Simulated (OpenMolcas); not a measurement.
**A workflow on H2O (water)**

Wanted: the energy (UHF/3-21G), then a single-point energy (CASSCF(2,2)/3-21G), then a single-point energy (CASPT2(2,2)/3-21G), then the energy (SC-NEVPT2(2,2)/3-21G), then a single-point energy (MRCI(2,2)/3-21G) of H2O (water). 

Program for the calculation: OpenMolcas 26.06.

**What is known from experiment.**

The water molecule has been measured as vapour, isolated in solid neon, and enclosed singly in $\mathrm{C_{60}}$, where the cage alters its properties.

Infrared absorption of solid $\mathrm{H_2O@C_{60}}$ at 5 K puts the bending fundamental $\nu_2$ at $1569.2\ \mathrm{cm^{-1}}$ for ortho and $1571.0\ \mathrm{cm^{-1}}$ for para water, and the symmetric stretch $\nu_1$ at $3573.2$ and $3573.7\ \mathrm{cm^{-1}}$ respectively [2]. The antisymmetric stretch $\nu_3$, an average of two rovibrational lines, is $3659.6\ \mathrm{cm^{-1}}$ [2]. Combination bands lie at $5205.2$ ($\nu_2+\nu_3$), $6716.6$ ($2\nu_2+\nu_3$, 10 K) and $7065.8\ \mathrm{cm^{-1}}$ ($\nu_1+\nu_3$) [2]. The overtones $2\nu_2$, $3105.5\ \mathrm{cm^{-1}}$ at 10 K, and $2\nu_1$, $7027.0\ \mathrm{cm^{-1}}$, are estimates from para lines less their rotational energy [2]. Relative to free water, the cage lowers the bend and its overtone by 1.6% and the other frequencies by about 2.4% [2]. In solid neon at 6.5 K, a water band in the bending region appears at $1595.9\ \mathrm{cm^{-1}}$ [3]. Anharmonicity places the fundamentals of free water below its harmonic wavenumbers, by roughly $180\ \mathrm{cm^{-1}}$ for the stretches and $50\ \mathrm{cm^{-1}}$ for the bend, and the cage shift is additional.

The caged molecule also absorbs at $110\ \mathrm{cm^{-1}}$ through quantised motion of its centre of mass [2]. Fitted ground-state rotational constants, which absorb translation–rotation coupling, are $A=24.15\pm0.17$, $B=15.3\pm0.8$ and $C=8.48\pm0.07\ \mathrm{cm^{-1}}$ [2]. The dipole moment is $0.50\pm0.05$ D from infrared intensities, against $0.51\pm0.05$ D from earlier dielectric measurements [2]. Both are about a quarter of the free-molecule value, a reduction ascribed to the opposing dipole induced in the cage [2].

For $\mathrm{H_2{}^{17}O}$ vapour at 0.1–0.3 Pa, Lamb-dip spectroscopy gives $216698971.73\pm0.02$ MHz for the $1_{11}\leftarrow0_{00}$ line of the $(200)\leftarrow(000)$ overtone, with hyperfine structure removed [4]. This is a single rovibrational line, not the band origin. The $^{17}\mathrm{O}$ quadrupole coupling constants in the excited (200) state are $\chi_{aa}=-8.86\pm0.09$ and $\chi_{bb}=-1.86\pm0.14$ MHz, with $3\sigma$ uncertainties [4].

Electron impact gives an appearance energy of $12.6\pm0.5$ eV for $\mathrm{H_2O^+}$, measured on residual water from a copper carboxylate sample [5]. Emission from excited $\mathrm{H_2O^+}$ in high bending levels begins at $15.8\pm0.3$ eV, compared with an earlier $15.0\pm0.5$ eV [1]; these are not lowest ionisation energies.

Dissociation to $\mathrm{OH}(A\,^2\Sigma^+)$ has an emission threshold of $9.4\pm0.3$ eV, just above the thermochemical minimum, while an earlier measurement gave $9.0\pm0.3$ eV [1]. The two agree within their uncertainties. Balmer-$\alpha$ emission from the hydrogen fragment starts at $17.74\pm0.3$ eV, and emission from $\mathrm{OH^+}(A\,^3\Pi)$ at about $23.0\pm0.3$ eV [1]. The latter exceeds its thermochemical minimum by more than 1 eV, so it is better read as an onset of detectable emission than as a reaction energy.

Sources

[1] "Diagnostics of collisions between electrons and water molecules in near-ultraviolet and visible wavelengths" (2019, arXiv:1909.08878)
[2] "Infrared spectroscopy of endohedral water in C$_{60}$" (2021, arXiv:2102.06389)
[3] "Separate silicate and carbonaceous solids formed from mixed atomic and molecular species diffusing in neon ice" (2020, arXiv:2002.10728)
[4] "Hyperfine-Resolved Near-Infrared Spectra of H217O" (2021, doi:10.1021/acs.jpca.1c05681)
[5] "Electron interaction with copper(II) carboxylate compounds" (2018, doi:10.3762/bjnano.9.38)

This is context; the session makes no direct comparison.

### Step 1. The molecule

H2O has 3 atoms, charge 0, and is taken as a singlet. As SMILES, `O`. The O1–H2 distance was set to 2.399 Å, away from the relaxed value. At this shape a bond of the SMILES string is far longer than usual.

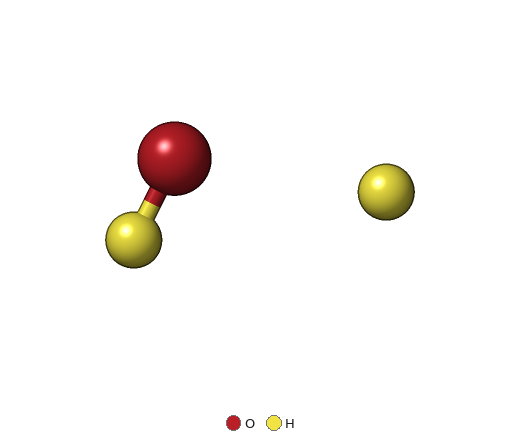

Viewed from a chosen angle; oxygen red, hydrogen yellow.

### Step 2. The energy at UHF/3-21G (run 1)

step1.inp

```
>>> EXPORT MOLCAS_PRINT=2

&GATEWAY
  BasLib=$CurrDir
  Coord
  3
  angstrom
  O       -1.456499      -0.322099      -0.824449
  H        0.466500       0.548400       0.315300
  H       -1.317599      -1.270899      -0.858549
  Basis=3-21G
  Group=NoSym

&SEWARD

&SCF
  UHF
  Scramble=0.25
  PrOrbitals=1 1
```

The basis set 3-21G is read from a file made from the Basis Set Exchange's data (not shown).

Run with:

```
$ export MOLCAS_MEM=1860
$ pymolcas step1.inp > step1.log
```

The program printed (excerpt; [...] marks lines left out):

```text
--- Start Module: gateway ---
[...]
--- Stop Module: gateway /rc=_RC_ALL_IS_WELL_ ---
--- Start Module: seward ---
[...]
      Basis functions           13
--- Stop Module: seward /rc=_RC_ALL_IS_WELL_ ---
--- Start Module: scf ---
[...]
       Convergence after  26 Iterations
[...]
::    Total SCF energy                                -75.4673527903
[...]
      Total spin, S                                     0.6091848637
[...]
      Total electronic charge=   10.000000
      Total            charge=   -0.000000
[...]
      Dipole Moment (debye):
      Origin of the operator (angstrom)=   -1.3411   -0.3265   -0.7626
                   X=  2.9649E-01               Y= -1.9590E+00               Z= -6.5156E-02           Total=  1.9823E+00
      Quadrupole Moment (debye*angstrom):
[...]
--- Stop Module: scf /rc=_RC_ALL_IS_WELL_ ---
[...]
```

It took 2.1 s on 1 thread of Arm Neoverse V1, shared host; peak memory 0.37 GiB.

### Step 3. The energy at CASSCF(2,2)/3-21G (run 2)

step2.input

```
* H2O CASSCF

&gateway
  baslib = $CurrDir
  coord
  3
  angstrom
  O       -1.456499      -0.322099      -0.824449
  H        0.466500       0.548400       0.315300
  H       -1.317599      -1.270899      -0.858549
  basis = 3-21G
  group = NoSym

&seward

&rasscf
  fileorb = $CurrDir/step1.UnaOrb
  spin = 1
  nactel = 2 0 0
  inactive = 4
  ras2 = 2
  orblisting = Nothing
  orbappear = Compact
```

The basis set 3-21G is read from a file made from the Basis Set Exchange's data (not shown).

Run with:

```
$ export MOLCAS_MEM=1860
$ pymolcas step2.input > step2.log
```

The program printed (excerpt; [...] marks lines left out):

```text
--- Start Module: gateway ---
[...]
--- Stop Module: gateway /rc=_RC_ALL_IS_WELL_ ---
--- Start Module: seward ---
[...]
      Basis functions           13
--- Stop Module: seward /rc=_RC_ALL_IS_WELL_ ---
--- Start Module: rasscf ---
[...]
      Number of active orbitals                  2
[...]
      Spin quantum number                      0.0
[...]
      Active orbitals                            2
[...]
      Number of CSFs                             3
[...]
      Number of root(s) required                 1
[...]
      Convergence after  9 iterations
[...]
      printout of CI-coefficients larger than  0.05 for root  1
      energy=     -75.470919
      conf/sym  11     Coeff  Weight
             1  20  -0.80553 0.64887
             3  02   0.59256 0.35113
      Natural orbitals and occupation numbers for root  1
      sym 1:   1.297742   0.702258
      ************************************************************************************************************************
      *                                                    Final results                                                     *
[...]
::    RASSCF root number  1 Total energy:    -75.47091871
[...]
      Total electronic charge=   10.000000
      Total            charge=   -0.000000
[...]
      Dipole Moment (debye):
      Origin of the operator (angstrom)=   -1.3411   -0.3265   -0.7626
                   X=  3.4025E-01               Y= -1.9448E+00               Z= -3.9869E-02           Total=  1.9747E+00
      Quadrupole Moment (debye*angstrom):
[...]
--- Stop Module: rasscf /rc=_RC_ALL_IS_WELL_ ---
[...]
```

Run time: 2 s. Hardware: 1 thread of Arm Neoverse V1, shared host; peak memory 0.37 GiB.

### Step 4. A single-point energy at CASPT2(2,2)/3-21G (run 3)

step3.inp

```
>>> EXPORT MOLCAS_PRINT=2

&GATEWAY
  BASLIB=$CurrDir
  COORD
  3
  angstrom
  O       -1.456499      -0.322099      -0.824449
  H        0.466500       0.548400       0.315300
  H       -1.317599      -1.270899      -0.858549
  BASIS=3-21G
  GROUP=NoSym

&SEWARD

&RASSCF
  FILEORB=$CurrDir/step2.RasOrb
  SPIN=1
  NACTEL=2 0 0
  INACTIVE=4
  RAS2=2
  ORBLISTING=Nothing
  ORBAPPEAR=Compact

&CASPT2
  IMAGINARY=0.1
  FROZEN=1
```

The basis set 3-21G is read from a file made from the Basis Set Exchange's data (not shown).

Run with:

```
$ export MOLCAS_MEM=1860
$ pymolcas step3.inp > step3.log
```

The program printed (excerpt; [...] marks lines left out):

```text
--- Start Module: gateway ---
[...]
--- Stop Module: gateway /rc=_RC_ALL_IS_WELL_ ---
[...]
      Basis functions           13
[...]
--- Start Module: rasscf ---
[...]
      Number of active orbitals                  2
[...]
      Spin quantum number                      0.0
[...]
      Active orbitals                            2
[...]
      Number of CSFs                             3
[...]
      Number of root(s) required                 1
[...]
      Convergence after  4 iterations
[...]
      printout of CI-coefficients larger than  0.05 for root  1
      energy=     -75.470919
      conf/sym  11     Coeff  Weight
             1  20  -0.80553 0.64887
             3  02   0.59256 0.35113
      Natural orbitals and occupation numbers for root  1
      sym 1:   1.297742   0.702258
      ************************************************************************************************************************
      *                                                    Final results                                                     *
[...]
::    RASSCF root number  1 Total energy:    -75.47091871
[...]
      Total electronic charge=   10.000000
      Total            charge=   -0.000000
[...]
      Dipole Moment (debye):
      Origin of the operator (angstrom)=   -1.3411   -0.3265   -0.7626
                   X=  3.4025E-01               Y= -1.9448E+00               Z= -3.9864E-02           Total=  1.9747E+00
      Quadrupole Moment (debye*angstrom):
[...]
--- Stop Module: rasscf /rc=_RC_ALL_IS_WELL_ ---
--- Start Module: caspt2 ---
[...]
 ###    WARNING: User changed nr of frozen orbitals.                         ###
 ###############################################################################
[...]
      E2 (Variational):          -0.0876040340
      Total energy:             -75.5585227469
[...]
      Reference weight:           0.97916
[...]
::    CASPT2 Root  1     Total energy:    -75.55852275
[...]
--- Stop Module: caspt2 /rc=_RC_ALL_IS_WELL_ ---
[...]
```

It took 1.9 s on 1 thread of Arm Neoverse V1, shared host; peak memory 0.37 GiB.

### Step 5. The energy at SC-NEVPT2(2,2)/3-21G (run 4)

step4.input

```
>>> EXPORT MOLCAS_PRINT=2
&GATEWAY
BasLib=$CurrDir
Coord
3
angstrom
O       -1.456499      -0.322099      -0.824449
H        0.466500       0.548400       0.315300
H       -1.317599      -1.270899      -0.858549
Basis=3-21G
Group=NoSym
&SEWARD
&RASSCF
FileOrb=$CurrDir/step2.RasOrb
Spin=1
Nactel=2 0 0
Inactive=4
Ras2=2
OrbListing=Nothing
OrbAppear=Compact
&CASPT2
SC-NEVPT2
Frozen=1
```

The basis set 3-21G is read from a file made from the Basis Set Exchange's data (not shown).

Run with:

```
$ export MOLCAS_MEM=1860
$ pymolcas step4.input > step4.log
```

The program printed (excerpt; [...] marks lines left out):

```text
--- Start Module: gateway ---
[...]
--- Stop Module: gateway /rc=_RC_ALL_IS_WELL_ ---
[...]
      Basis functions           13
[...]
--- Start Module: rasscf ---
[...]
      Number of active orbitals                  2
[...]
      Spin quantum number                      0.0
[...]
      Active orbitals                            2
[...]
      Number of CSFs                             3
[...]
      Number of root(s) required                 1
[...]
      Convergence after  4 iterations
[...]
      printout of CI-coefficients larger than  0.05 for root  1
      energy=     -75.470919
      conf/sym  11     Coeff  Weight
             1  20  -0.80553 0.64887
             3  02   0.59256 0.35113
      Natural orbitals and occupation numbers for root  1
      sym 1:   1.297742   0.702258
      ************************************************************************************************************************
      *                                                    Final results                                                     *
[...]
::    RASSCF root number  1 Total energy:    -75.47091871
[...]
      Total electronic charge=   10.000000
      Total            charge=   -0.000000
[...]
      Dipole Moment (debye):
      Origin of the operator (angstrom)=   -1.3411   -0.3265   -0.7626
                   X=  3.4025E-01               Y= -1.9448E+00               Z= -3.9864E-02           Total=  1.9747E+00
      Quadrupole Moment (debye*angstrom):
[...]
--- Stop Module: rasscf /rc=_RC_ALL_IS_WELL_ ---
--- Start Module: caspt2 ---
[...]
 ###    WARNING: User changed nr of frozen orbitals.                         ###
 ###############################################################################
[...]
      E2 (Variational):          -0.0863547173
[...]
      E2 (Variational):          -0.0863278067
      Total energy:             -75.5572465197
[...]
      Reference weight:           0.97983
[...]
::    SC-NEVPT2 Root  1     Total energy:    -75.55724652
[...]
--- Stop Module: caspt2 /rc=_RC_ALL_IS_WELL_ ---
[...]
```

Run time: 1.9 s. Hardware: 1 thread of Arm Neoverse V1, shared host; peak memory 0.37 GiB.

### Step 6. The energy at MRCI(2,2)/3-21G (run 5)

step5.input

```
&gateway
baslib = $CurrDir
coord
3
angstrom
O       -1.456499      -0.322099      -0.824449
H        0.466500       0.548400       0.315300
H       -1.317599      -1.270899      -0.858549
basis = 3-21G
group = NoSym
&seward
&rasscf
fileorb = $CurrDir/step2.RasOrb
spin = 1
nactel = 2 0 0
inactive = 4
ras2 = 2
orblisting = Nothing
orbappear = Compact
&motra
lumorb
frozen = 1
&guga
electrons = 8
spin = 1
inactive = 3
active = 2
ciall = 1
&mrci
sdci
```

The basis set 3-21G is read from a file made from the Basis Set Exchange's data (not shown).

Run with:

```
$ export MOLCAS_MEM=1860
$ pymolcas step5.input > step5.log
```

The program printed (excerpt; [...] marks lines left out):

```text
--- Start Module: gateway ---
[...]
--- Stop Module: gateway /rc=_RC_ALL_IS_WELL_ ---
[...]
      Basis functions           13
[...]
      Number of active orbitals                  2
[...]
      Spin quantum number                      0.0
[...]
      Active orbitals                            2
[...]
      Number of CSFs                             3
[...]
      Number of root(s) required                 1
[...]
      Convergence after  4 iterations
[...]
      printout of CI-coefficients larger than  0.05 for root  1
      energy=     -75.470919
      conf/sym  11     Coeff  Weight
             1  20  -0.80553 0.64887
             3  02   0.59256 0.35113
      Natural orbitals and occupation numbers for root  1
      sym 1:   1.297742   0.702258
      ************************************************************************************************************************
      *                                                    Final results                                                     *
[...]
::    RASSCF root number  1 Total energy:    -75.47091871
[...]
      Dipole Moment (debye):
      Origin of the operator (angstrom)=   -1.3411   -0.3265   -0.7626
                   X=  3.4025E-01               Y= -1.9448E+00               Z= -3.9864E-02           Total=  1.9747E+00
      Quadrupole Moment (debye*angstrom):
[...]
      *** WARNING: Default frozen orbitals is overwritten by user input.
      *** Default values:   1
[...]
--- Start Module: guga ---
[...]
--- Stop Module: guga /rc=_RC_ALL_IS_WELL_ ---
--- Start Module: mrci ---
[...]
       (But an ACPF correction will be computed)
       USE THE DEFAULT ACPF G-VALUE GFAC=  0.25000000000000000
[...]
                      CI ENERGY:   -75.56431332
[...]
                ACPF CORRECTION:    -0.00184366
[...]
      Total electronic charge=   10.000000
      Total            charge=   -0.000000
[...]
     ACPF CORRECTION:     -0.00184366
[...]
  CI State   1     Total energy:    -75.56431332     QDav:     -0.00247449     QACPF:     -0.00184366
[...]
--- Stop Module: mrci /rc=_RC_ALL_IS_WELL_ ---
[...]
```

Run time: 2 s. Hardware: 1 thread of Arm Neoverse V1, shared host; peak memory 0.37 GiB.

### Step 7. What came out

| quantity | value |
| --- | --- |
| run 1, UHF/3-21G: total energy | -75.46735 Eh |
| run 1, UHF/3-21G: dipole moment | 1.98 D |
| run 1, UHF/3-21G: HOMO energy | -13.16 eV |
| run 1, UHF/3-21G: LUMO energy | 3.38 eV |
| run 1, UHF/3-21G: HOMO–LUMO gap | 16.53 eV |
| run 1, UHF/3-21G: ⟨S²⟩ | 0.980 |
| run 2, CASSCF(2,2)/3-21G: total energy | -75.47092 Eh |
| run 2, CASSCF(2,2)/3-21G: dipole moment (CASSCF density) | 1.97 D |
| run 3, CASPT2(2,2)/3-21G: total energy | -75.55852 Eh |
| run 3, CASPT2(2,2)/3-21G: dipole moment (CASSCF density) | 1.97 D |
| run 4, SC-NEVPT2(2,2)/3-21G: total energy | -75.55725 Eh |
| run 4, SC-NEVPT2(2,2)/3-21G: dipole moment (CASSCF density) | 1.97 D |
| run 5, MRCI(2,2)/3-21G: total energy | -75.56431 Eh |
| run 5, MRCI(2,2)/3-21G: dipole moment (CASSCF density) | 1.97 D |

**Reading.** ⟨S²⟩ (run 1, UHF/3-21G) is 0.98 where a pure singlet has 0.00: the reference is spin-contaminated. Mulliken charges (run 2, CASSCF(2,2)/3-21G) run from -0.38 on O1 to +0.38 on H3. Mulliken charges (run 5, MRCI(2,2)/3-21G) of the CASSCF density run from -0.38 on O1 to +0.38 on H3.
